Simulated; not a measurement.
# Se_Cd in CdSe (P6_3mc): charge-transition levels and formation energies, part 2 of 2

Charge states of Se_Cd in CdSe (P6_3mc), set against the band edges. Model: a cell of 72 host atoms with 1 Cd taken out and 1 Se put in.

Place-levels on r2SCAN runs: charge-transition levels and formation energies with image-charge correction and potential alignment at the atomic sites; PAW set soft_1.

So far. Step 3 (place-levels, r2SCAN): Under r2SCAN the gap is 1.10 eV, (+2/+1) -0.01 (outside the gap), (+1/0) 0.22, (0/−1) 1.40 (outside the gap), (−1/−2) 1.34 (outside the gap) eV.

### 4. Effect of the sampling

The relaxations' own energies give the levels at their sampling, for comparison.

levels.relax_mesh.yaml reads:

```yaml
host:
  run: host.relax.run
states: [qm2.relax.run, qm1_M1.relax.run, q0.relax.run, qp1_M1.relax.run, qp2.relax.run]
chemical_potentials:
  Cd:
    energy: -8268.253598
    dataset: "<sha256 of the dataset>"
  Se:
    energy: -5478.140172
    dataset: "<sha256 of the dataset>"
```

Launch:

```console
> dft place-levels levels.relax_mesh.yaml -- --threads 32 --pin off --max-ram 56524MiB --backend cuda --max-vram 78GiB
```

The log of the run:

```text
(+2/+1) 0.011 eV above the valence edge, 1.091 eV under the conduction edge
(+1/0) 0.230 eV above the valence edge, 0.873 eV under the conduction edge
(0/-1) 1.379 eV above the valence edge, in the conduction band
(-1/-2) 1.390 eV above the valence edge, in the conduction band
formation energy of charge +2: +2.846 eV with the Fermi level at the valence edge
formation energy of charge +1: +2.856 eV with the Fermi level at the valence edge
formation energy of charge 0: +3.086 eV with the Fermi level at the valence edge
formation energy of charge -1: +4.465 eV with the Fermi level at the valence edge
formation energy of charge -2: +5.855 eV with the Fermi level at the valence edge
  edges by r2scan, gap 1.102 eV; the host is sampled to repeats of 19.24 Å
[... the lines on each state left out ...]
```

Elapsed: 0.16 s, on 32 threads of Arm Neoverse V2, shared host.

Levels between neighbouring charges, in eV above the valence top:

|  | gap (eV) | (+2/+1) | (+1/0) | (0/−1) | (−1/−2) |
| --- | --- | --- | --- | --- | --- |
| one point at (¼, ¼, ¼) | 1.10 | 0.01 | 0.23 | 1.38 | 1.39 |
| a 2×2×2 shifted mesh | 1.10 | -0.01 | 0.22 | 1.40 | 1.34 |

Going from one point at (¼, ¼, ¼) to a 2×2×2 shifted mesh moves the levels that carry no band-filling term by up to 0.05 eV and formation energies against the elements by up to 0.09 eV.

### 5. place-levels, PBEsol

PBEsol on the same structure is run to see how far the result rests on the functional, though not on the errors that semilocal functionals share; the sampling changes too, to one point at (¼, ¼, ¼), so differences hold both changes.

qm2.pbesol/input.yaml reads:

```yaml
crystal:
  checkpoint: "../qm2.relax.run"
  host: checkpoint
total_charge: -2
basis:
  ecutwfc: 420
  xc_grid: 2
hamiltonian:
  xc: pbesol
  pseudopotentials: { kind: paw, paw: { folder: soft_1 }, xc_functional: pbe }
kpoints:
  mp_grid: { grid: [1, 1, 1], shift: [0.25, 0.25, 0.25] }
scf:
  occupations: { method: fermi_dirac, width: 0.01 }
  max_iter: 100
output:
  forces: true
  eigenvalues: true
  charged_corrections:
    epsilon: [8.02, 8.02, 8.09]
    static_epsilon: [11.43, 11.43, 12.09]
    defect_position: [0.444444, 0.555556, 0.500029]
  eigenstates: { localisation: true }
  populations: true
  band_densities: [{ bands: [v1, v1] }, { bands: [c1, c1] }]
  write_density: true
  write_potential: true
  volumetric_format: npy
  elf: true
checkpoint:
  write: "../qm2.pbesol.run"
  compress: false
  write_wavefunctions: false
  write_every: 100000
```

It took 4.4 s on 1 × NVIDIA GB200 with 32 threads; peak memory 2 GiB.

levels.pbesol.yaml reads:

```yaml
host:
  run: host.pbesol.run
states: [qm2.pbesol.run, qm1_M1.pbesol.run, q0.pbesol.run, qp1_M1.pbesol.run, qp2.pbesol.run]
geometry_from:
  qm2.pbesol.run: qm2.relax.run
  qm1_M1.pbesol.run: qm1_M1.relax.run
  q0.pbesol.run: q0.relax.run
  qp1_M1.pbesol.run: qp1_M1.relax.run
  qp2.pbesol.run: qp2.relax.run
  host.pbesol.run: host.relax.run
chemical_potentials:
  Cd:
    energy: -8184.132561
    dataset: "<sha256 of the dataset>"
  Se:
    energy: -5424.216155
    dataset: "<sha256 of the dataset>"
```

Launch:

```console
> dft place-levels levels.pbesol.yaml -- --threads 32 --pin off --max-ram 56524MiB --backend cuda --max-vram 78GiB
```

The log of the run:

```text
(+2/+1) 0.011 eV above the valence edge, 0.478 eV under the conduction edge
(+1/0) 0.162 eV above the valence edge, 0.327 eV under the conduction edge
(0/-1) 1.123 eV above the valence edge (+1.324 eV without the band-filling correction), in the conduction band; not on the lower envelope
[...]
formation energy of charge +2: +2.397 eV with the Fermi level at the valence edge
formation energy of charge +1: +2.408 eV with the Fermi level at the valence edge
formation energy of charge 0: +2.570 eV with the Fermi level at the valence edge
formation energy of charge -1: +3.693 eV with the Fermi level at the valence edge
formation energy of charge -2: +4.471 eV with the Fermi level at the valence edge
  edges by pbesol, gap 0.489 eV; the host is sampled to repeats of 19.24 Å
[... the lines on each state left out ...]
```

The job ended after 0.29 s (32 threads).

Under PBEsol the gap is 0.49 eV, (+2/+1) 0.01, (+1/0) 0.16, (0/−1) 1.12 (outside the gap) (with band filling), (−1/−2) 0.78 (outside the gap) (with band filling) eV.

### 6. Cost and result

Levels between neighbouring charges, in eV above each run's own valence top:

|  | gap (eV) | (+2/+1) | (+1/0) | (0/−1) | (−1/−2) | GPU time a state at this stage (restarts are quicker than cold starts) |
| --- | --- | --- | --- | --- | --- | --- |
| r2SCAN, 2×2×2 shifted mesh | 1.10 | -0.01 | 0.22 | 1.40 | 1.34 | 18 s |
| PBEsol on r2SCAN structures, (¼, ¼, ¼) | 0.49 | 0.01 | 0.16 | 1.12 | 0.78 | 6.2 s |

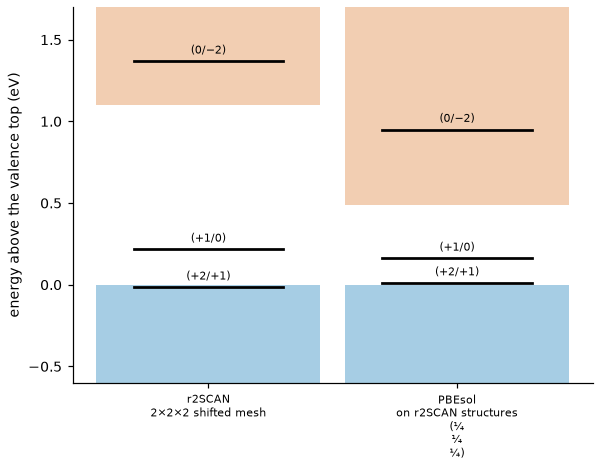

Levels between stable charges at each rung, each against its own band edges (shaded).

### 7. Summary of results

| Property | Result |
| --- | --- |
| gap of the host | 1.10 eV (r2SCAN) |
| level (plus 2/plus 1) | 0.01 eV below the valence top |
| level (plus 1/0) | 0.22 eV above the valence top |
| level (0/minus 1) | 1.40 eV above the valence top, past the conduction bottom, not a change between lowest states |
| level (minus 1/minus 2) | 1.34 eV above the valence top, past the conduction bottom, not a change between lowest states |
| lowest of the charges placed, just above the valence top (0.02 eV) | +1 |
| lowest of the charges placed, just below the conduction bottom (0.02 eV) | 0 |
| lowest formation energy at mid-gap of the charges run, Cd-rich | 4.55 eV |
| lowest formation energy at mid-gap of the charges run, Se-rich | 1.51 eV |

**Reading.** Of the charges placed (−2, −1, 0, +1 and +2), the lowest changes at 0.22 eV (+1/0) above the valence top, in a gap of 1.10 eV. (+2/+1) lies 0.01 eV from a band edge, less than the doubt on such levels. States placed: +2 at 0 μB; +1 at 1 μB; 0 at 0 μB; −1 at 1 μB; −2 at 0 μB. Other spin states or structures, where not listed, weren't placed. At charge −2, −1 and 0 the atom put in ends up to 1.8 Å from its starting place, so the name tells the start alone and the levels can join different sites. Going from one point at (¼, ¼, ¼) to a 2×2×2 shifted mesh moves the levels that carry no band-filling term by up to 0.05 eV and formation energies against the elements by up to 0.09 eV. Limits: r2SCAN makes the gap too small and tends to spread out bound carriers; spin–orbit coupling, which can matter with heavy atoms, is left out.

[Logs are printed without paths, hosts, clocks, repeated set-up lines and the standing remarks that a program may print on its own settings, such as how far it seeks lower states.]

[Hosts, paths, dates, database ids (printed as entryN), source tags and the programs' standing remarks are cut or masked in the printed files.]

[Where a table of states has a column of steps, it counts the stored structures, which are thinned; the runs took as many ionic steps or more.]

[A defect's name tells the site on which it was built; relaxed atoms can leave that site.]

[For some hosts the program warned that the k-mesh of the response run may be too coarse for force constants and the static dielectric constant; such warnings are not shown here.]
